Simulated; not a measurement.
**Optical response of PbSe (Clausthalite)**

Wanted: where PbSe (Clausthalite) starts to absorb, how strongly, and its refractive index.

Program: an electronic-structure code. Level of theory: DFT, PBE, plane-wave PAW, default files, scalar-relativistic, independent-particle optical response without local fields. Results are calculated unless marked as measured.

**What experiment says.**

“Multiple valence bands convergence and strong phonon scattering lead to high thermoelectric performance in p-type PbSe” (2022, pmc:9296461) reports for PbSe, cubic rock salt, by infrared diffuse reflectance (undoped, melt-grown polycrystalline PbSe, 300 K): band gap (optical gap from Kubelka-Munk analysis) about 0.24 eV [optical gap from Kubelka-Munk diffuse reflectance of a polycrystalline sample …].

Most raw output is cut from this account.

### 1. The structure

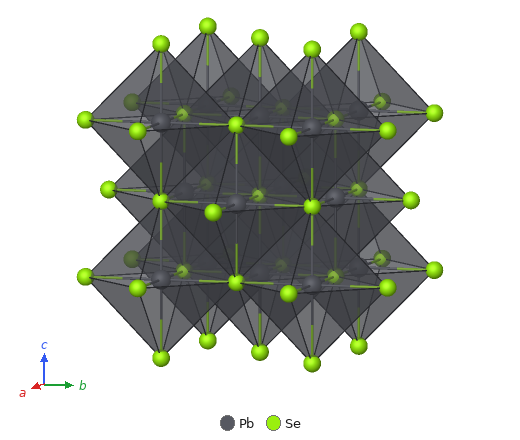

The starting structure, seen slightly off an axis (lead dark grey, selenium green). This picture shows the conventional cell, with its axes. Some periodic images of atoms are drawn too.

### 2. Ground state and bands

The self-consistent density comes first; it also tells whether there is a gap, which decides the occupations and the need for a Drude term.

This step: DFT, PBE, plane-wave PAW, default files, scalar-relativistic, ground state.

Input file input.yaml:

```yaml
crystal:
  lattice:
    - [0.0, 3.06065, 3.06065]
    - [3.06065, 0.0, 3.06065]
    - [3.06065, 3.06065, 0.0]
  atoms:
    - { symbol: Pb, position: [0.0, 0.0, 0.0] }
    - { symbol: Se, position: [0.5, 0.5, 0.5] }
kpoints:
  mp_grid: { grid: [6, 6, 6] }
  band_path:
    path:
      - [[0.0, 0.0, 0.0], [0.5, 0.0, 0.5], [0.5, 0.25, 0.75], [0.375, 0.375, 0.75], [0.0, 0.0, 0.0], [0.5, 0.5, 0.5], [0.625, 0.25, 0.625], [0.5, 0.25, 0.75], [0.5, 0.5, 0.5], [0.375, 0.375, 0.75]]
      - [[0.625, 0.25, 0.625], [0.5, 0.0, 0.5]]
    npoints: 7
scf:
  occupations: { method: fermi_dirac, width: 0.05 }
  n_extra_bands: 6
hamiltonian:
  xc: pbe
  pseudopotentials: { kind: paw }
output:
  forces: true
  stress: true
  populations: true
  write_bands: true
  write_density: true
  write_potential: true
  elf: true
  volumetric_format: npy
```

The run is started by

```sh
dft run input.yaml --threads 4 --pin off --max-ram 8192MiB --backend cpu --events-out ev --progress --plain --runs-dir out
```

The job ended after 1.1 s (4 threads of Arm Neoverse V1, shared host; peak memory 0.34 GiB; 3.4 s of CPU time).

Numbers from this step:

* free energy: -17376.6062 eV
* Fermi energy: 9.175 eV
* gap by band count: 0.2878 eV
* electrons: 30
* symmetry operations: 48
* pressure: 2.367 GPa
* volume: 57.34 Å³
* gap on the path: 0.2878 eV
* least direct gap on the path: 0.2878 eV

There is a gap, 0.29 eV on the path, so no carriers' term is needed. The cell is left with a pressure of 2.4 GPa, as it stands unrelaxed at this level.

The electronic bands at the labelled points (eV, zero at the Fermi level; v1 is the highest filled band, c1 the lowest empty one):

| point | v4 | v3 | v2 | v1 | c1 | c2 | c3 | c4 |
| --- | --- | --- | --- | --- | --- | --- | --- | --- |
| Γ | -6.44 | -2.03 | -2.03 | -2.03 | 4.57 | 4.57 | 4.57 | 6.38 |
| X | -7.52 | -5.13 | -3.38 | -3.38 | 3.55 | 5.46 | 5.46 | 5.90 |
| W | -8.15 | -4.38 | -4.38 | -0.94 | 1.74 | 4.80 | 4.80 | 7.58 |
| K | -8.18 | -4.73 | -2.88 | -2.54 | 3.24 | 3.87 | 5.29 | 5.68 |
| Γ | -6.44 | -2.03 | -2.03 | -2.03 | 4.57 | 4.57 | 4.57 | 6.38 |
| L | -8.94 | -1.62 | -1.62 | -0.14 | 0.14 | 1.55 | 1.55 | 8.40 |
| U | -8.18 | -4.73 | -2.88 | -2.54 | 3.24 | 3.87 | 5.29 | 5.68 |
| W | -8.15 | -4.38 | -4.38 | -0.94 | 1.74 | 4.80 | 4.80 | 7.58 |
| L | -8.94 | -1.62 | -1.62 | -0.14 | 0.14 | 1.55 | 1.55 | 8.40 |
| K | -8.18 | -4.73 | -2.88 | -2.54 | 3.24 | 3.87 | 5.29 | 5.68 |
| jump to U | -8.18 | -4.73 | -2.88 | -2.54 | 3.24 | 3.87 | 5.29 | 5.68 |
| X | -7.52 | -5.13 | -3.38 | -3.38 | 3.55 | 5.46 | 5.46 | 5.90 |

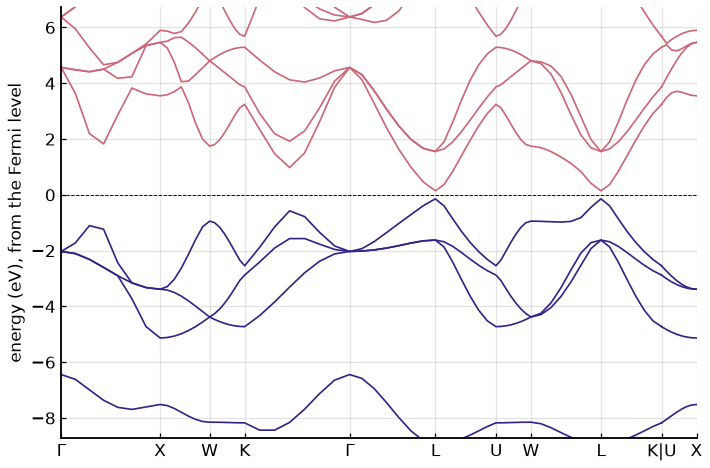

Electronic bands along the path; lines of filled and empty bands in two colours.

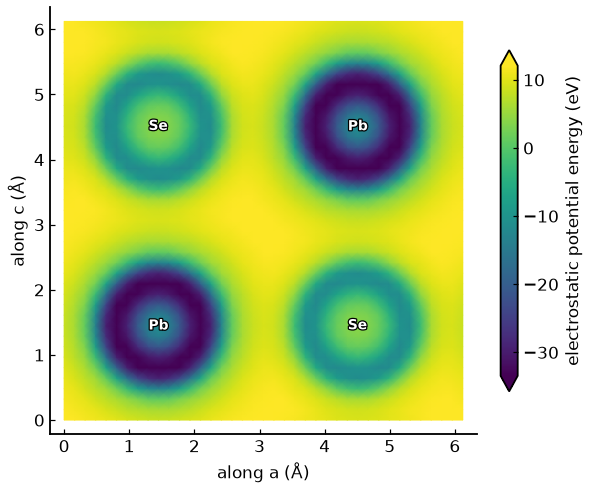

Electrostatic potential energy in the ac plane of the conventional cell at fractional y = 0.000, with atoms of Pb and Se within 0.2 Å of it. With pseudopotentials it is smooth inside the atoms' cores, unlike the true potential. The map starts off the cell's origin, so that atoms lie inside it.

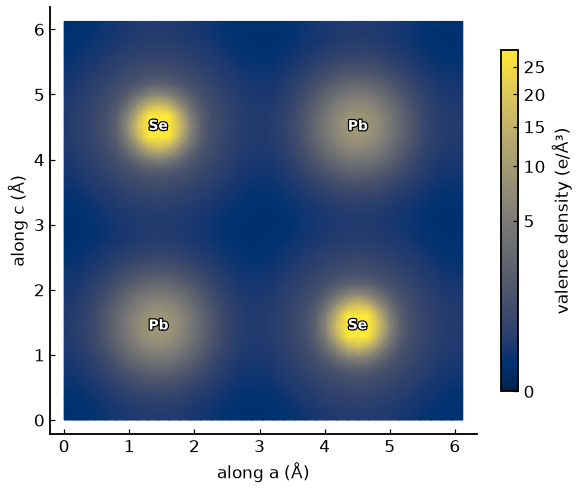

Valence density in the ac plane of the conventional cell at fractional y = 0.000, with atoms of Pb and Se within 0.2 Å of it. It is the smooth field of the valence electrons, not physical close to the nuclei. The map starts off the cell's origin, so that atoms lie inside it. The colour scale is stretched toward low values.

### 3. Spectrum

With the density converged, the vertical transitions are summed over the zone.

This step: DFT, PBE, plane-wave PAW, default files, scalar-relativistic, independent-particle optical response without local fields.

input.yaml, the sections that differ from step 2:

```yaml
kpoints:
  mp_grid: { grid: [6, 6, 6] }
scf:
  occupations: { method: gaussian, width: 0.02 }
output:
  optics:
    e_range: [0, 20]
    de: 0.05
    sigma: 0.1
    nscf_kmesh: { grid: [10, 10, 10] }
    bands: { spectra_wanted_up_to: 20 }
# crystal, hamiltonian: as in step 2
```

Run time: 9 s. Hardware: 4 threads; peak memory 0.81 GiB; 33 s of CPU time.

Numbers from this step:

* electronic dielectric constant ε∞, mean over x, y and z (by symmetry where fewer were run): 22.88
* absorption onset, first axis (α over 10⁴ cm⁻¹, or the direct gap if that lies higher): 0.5419 eV
* main peak of Im epsilon, first axis: 2.546 eV
* centre of weight of the strongest loss peak in the window: 14.91 eV
* photocurrent from vertical transitions in a film 500 nm thick on a perfect mirror (two passes), AM1.5G, no front reflection, all carriers collected: 64.36 mA/cm²
* least direct gap on the mesh: 0.2874 eV
* bands summed: 45
* spectra valid up to: 29.50 eV
* program's estimate of the k-sum error in Im epsilon: 0.29 %
* electrons in the f-sum: 19.58

The Im ε, any direction has structure finer than the step of the table below, so its rows give means over 1 eV, whole bins alone (the curve runs from 0 to 20 eV). Peaks (eV: height): 2.5: 52.8.

Table of Im ε, any direction by photon energy; means over each step:

| photon energy (eV) | Im ε, any direction |
| --- | --- |
| 1 | 4.89 |
| 2 | 27.5 |
| 3 | 29.3 |
| 4 | 8.75 |
| 5 | 3.56 |
| 6 | 2.59 |
| 7 | 3.11 |
| 8 | 3.79 |
| 9 | 2.42 |
| 10 | 2.04 |
| 11 | 1.53 |
| 12 | 1.15 |
| 13 | 0.811 |
| 14 | 0.463 |
| 15 | 0.345 |
| 16 | 0.323 |
| 17 | 0.310 |
| 18 | 0.503 |
| 19 | 0.623 |

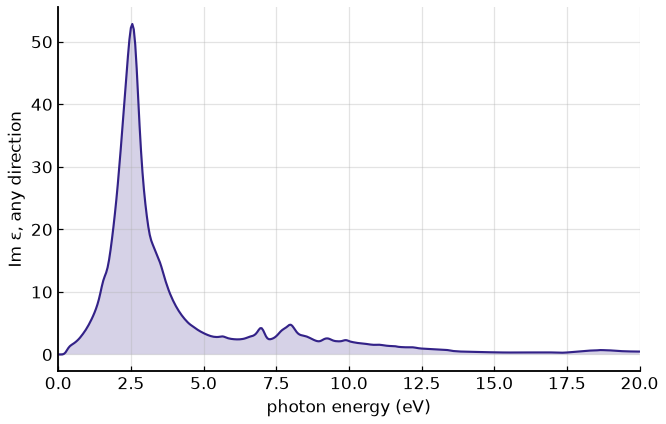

Im ε, any direction, plotted against photon energy.

Re ε, any direction against photon energy:

| photon energy (eV) | Re ε, any direction |
| --- | --- |
| 0 | 22.9 |
| 2 | 34.2 |
| 4 | -9.13 |
| 6 | -1.49 |
| 8 | -0.953 |
| 10 | -1.11 |
| 12 | -0.657 |
| 14 | -0.238 |
| 16 | 0.324 |
| 18 | 0.764 |
| 20 | 0.538 |

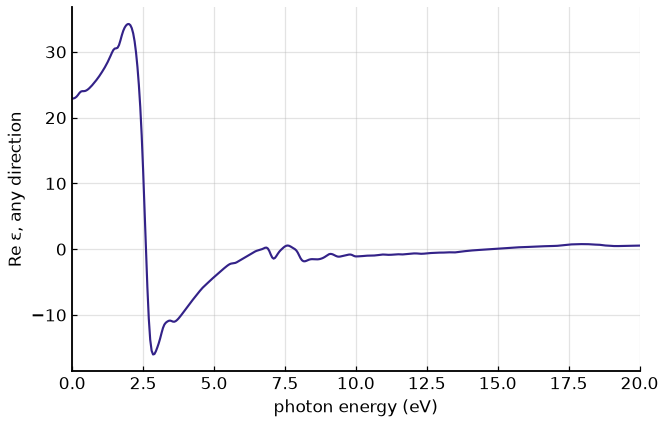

Re ε, any direction, plotted against photon energy.

Refractive index n and extinction k against photon energy:

| photon energy (eV) | n | k |
| --- | --- | --- |
| 0 | 4.78 | 0 |
| 1 | 5.17 | 0.419 |
| 2 | 6.18 | 2.00 |
| 3 | 2.58 | 4.65 |
| 4 | 1.25 | 3.27 |
| 5 | 0.775 | 2.20 |
| 6 | 0.833 | 1.48 |
| 7 | 1.32 | 1.60 |
| 8 | 1.40 | 1.70 |
| 9 | 0.838 | 1.27 |
| 10 | 0.808 | 1.33 |
| 11 | 0.686 | 1.14 |
| 12 | 0.577 | 0.995 |
| 13 | 0.477 | 0.871 |
| 14 | 0.367 | 0.610 |
| 15 | 0.463 | 0.376 |
| 16 | 0.628 | 0.265 |
| 17 | 0.730 | 0.219 |
| 18 | 0.917 | 0.277 |
| 19 | 0.810 | 0.401 |
| 20 | 0.790 | 0.294 |

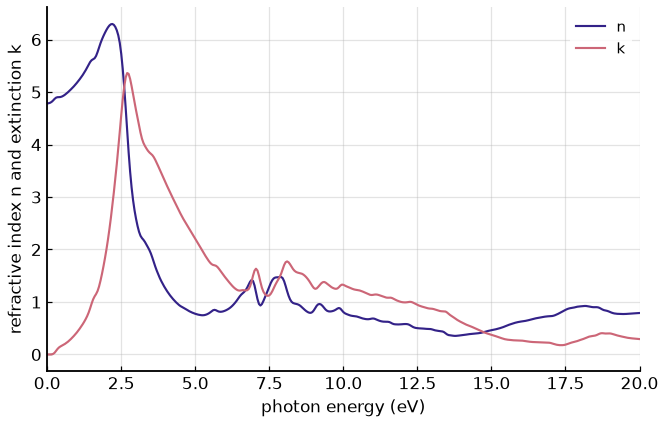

Refractive index n and extinction k against photon energy.

Values under 1 per cm are given as 1. Table of absorption coefficient, any direction by photon energy:

| photon energy (eV) | absorption coefficient, any direction (1/cm) |
| --- | --- |
| 0.00 | 1 |
| 2.00 | 4.1e5 |
| 4.00 | 1.3e6 |
| 6.00 | 9.0e5 |
| 8.00 | 1.4e6 |
| 10.00 | 1.3e6 |
| 12.00 | 1.2e6 |
| 14.00 | 8.7e5 |
| 16.00 | 4.3e5 |
| 18.00 | 5.0e5 |
| 20.00 | 6.0e5 |

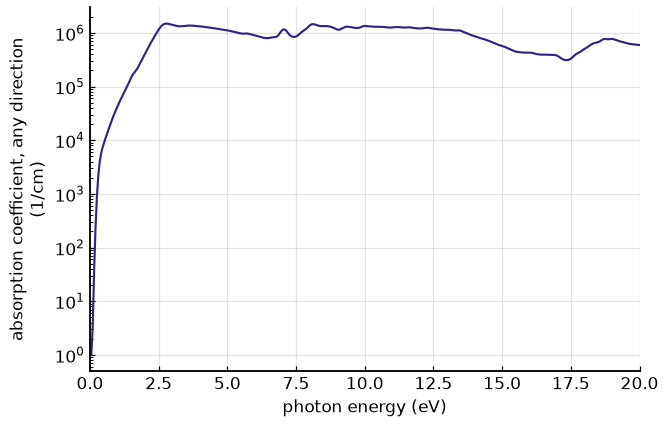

Absorption coefficient, any direction, plotted against photon energy.

The loss function −Im 1/ε at q → 0, any direction has structure finer than the step of the table below, so its rows give means over 2 eV, whole bins alone (the curve runs from 0 to 20 eV). Peaks (eV: height): 14.8: 2.79, 19.2: 1.05.

Loss function −Im 1/ε at q → 0, any direction against energy loss; means over each step:

| energy loss (eV) | loss function −Im 1/ε at q → 0, any direction |
| --- | --- |
| 2 | 0.0147 |
| 4 | 0.0611 |
| 6 | 0.264 |
| 8 | 0.282 |
| 10 | 0.406 |
| 12 | 0.646 |
| 14 | 1.77 |
| 16 | 1.69 |
| 18 | 0.703 |

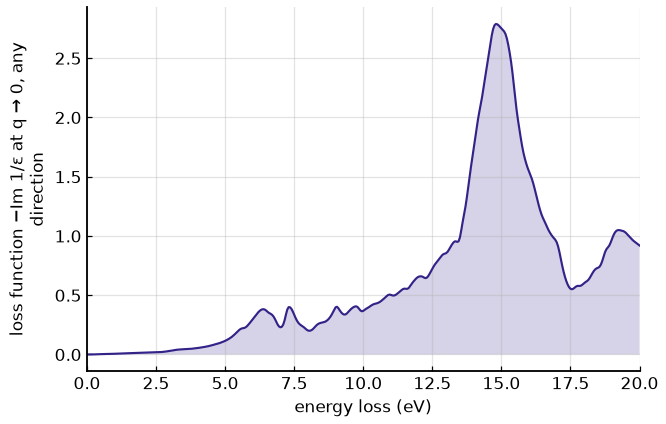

Loss function −Im 1/ε at q → 0, any direction, plotted against energy loss.

At chosen wavelengths:

| wavelength (nm) | n | k | R (%) | 1/α |
| --- | --- | --- | --- | --- |
| 800 | 5.62 | 1.049 | 50.0 | 61 nm |
| 633 | 6.14 | 1.862 | 54.9 | 27 nm |
| 532 | 6.20 | 3.520 | 61.4 | 12 nm |
| 405 | 2.42 | 4.476 | 69.5 | 7.2 nm |
| 365 | 2.05 | 3.885 | 66.4 | 7.5 nm |
| 248 | 0.78 | 2.203 | 61.3 | 9.0 nm |
| 193 | 1.05 | 1.227 | 26.5 | 13 nm |

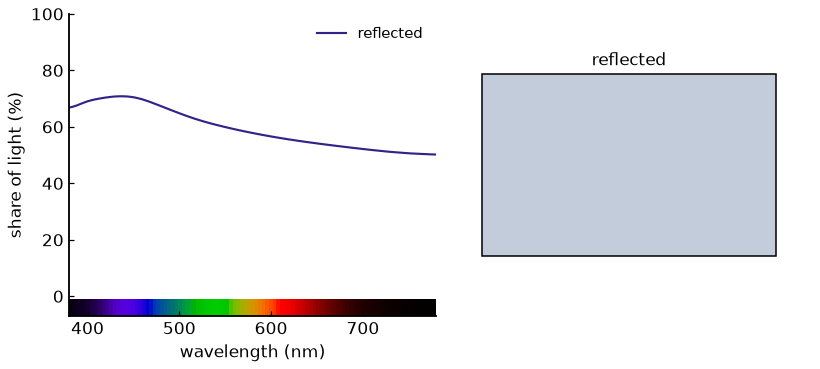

Light reflected across the visible range, with the colour that it makes of daylight (sRGB).

In reflection the computed colour is faintly blue: x = 0.295, y = 0.312, luminous reflectivity 60 %.

The f-sum over the summed bands holds 19.6 of the cell's 30 electrons outside the frozen cores, 22 of which lie in bands more than 12 eV below the Fermi level, whose transitions come at higher energies. Up to 20 eV the strength has a mean oscillator energy of 3.4 eV, well above the main peak, so higher transitions carry much of it.

### 4. Results

- gap on the path: 0.288 eV
- least direct gap on the path: 0.288 eV
- electronic dielectric constant ε∞, mean over x, y and z (by symmetry where fewer were run) (independent particles): 22.9
- absorption onset, first axis (α over 10⁴ cm⁻¹, or the direct gap if that lies higher): 0.542 eV
- main peak of Im epsilon, first axis: 2.55 eV
- centre of weight of the strongest loss peak in the window, first axis: 14.9 eV
- photocurrent from vertical transitions in a film 500 nm thick on a perfect mirror (two passes), AM1.5G, no front reflection, all carriers collected: 64.4 mA/cm²

At this level (PBE, independent particles) PbSe has ε∞ = 22.9 and n = 5.05 at 1550 nm; absorption sets in near 0.5 eV, and Im ε peaks at 2.5 eV. The gap on the path is direct, 0.29 eV. The absorption coefficient passes 10⁴ cm⁻¹ at 0.54 eV, in the infrared, so it absorbs across the visible. The strongest loss structure up to 20 eV has its centre of weight at 14.9 eV; a free-electron gas of the 19.6 electrons in the f-sum would put its plasmon at 21.7 eV. Distinct maxima of Im ε, read by a parabola through the highest points, lie at 2.55 eV (53) and 7.98 eV (4.8). The f-sum over the summed bands holds 19.6 of the cell's 30 electrons outside the frozen cores, 22 of which lie in bands more than 12 eV below the Fermi level, whose transitions come at higher energies. Up to 20 eV the strength has a mean oscillator energy of 3.4 eV, well above the main peak, so higher transitions carry much of it. In reflection the computed colour is faintly blue: x = 0.295, y = 0.312, luminous reflectivity 60 %. Excitons and phonon-assisted transitions are missing, and so are local fields; PBE gaps are as a rule too small, which pulls the onset down and ε∞ up, while the missing spin-orbit coupling works the other way with such heavy atoms. In the base run ε includes the program's bounded estimate of what the bands above those summed add. Spin-orbit coupling is left out although heavy atoms are present.

Calculation against experiment:

| quantity | measured | PBE |
| --- | --- | --- |
| band gap (least gap) (eV) | 0.24 | 0.29 (+0.05 eV) |

Measured values from pmc:9296461 (2022).

**Verdict.** The band gap is off by +0.05 eV. An optical gap can lie under the band gap by the exciton's binding. Spin-orbit coupling, left out here, can change the gap with such heavy elements. Zero-point and thermal motion shift the measured gap. No cell relaxation is part of this session.

[Logs are printed without paths, hosts, clocks, repeated set-up lines and the standing remarks that a program may print on its own settings, such as how far it seeks lower states.]

[Hosts, paths, dates, database ids (printed as entryN), source tags and the programs' standing remarks are cut or masked in the printed files.]
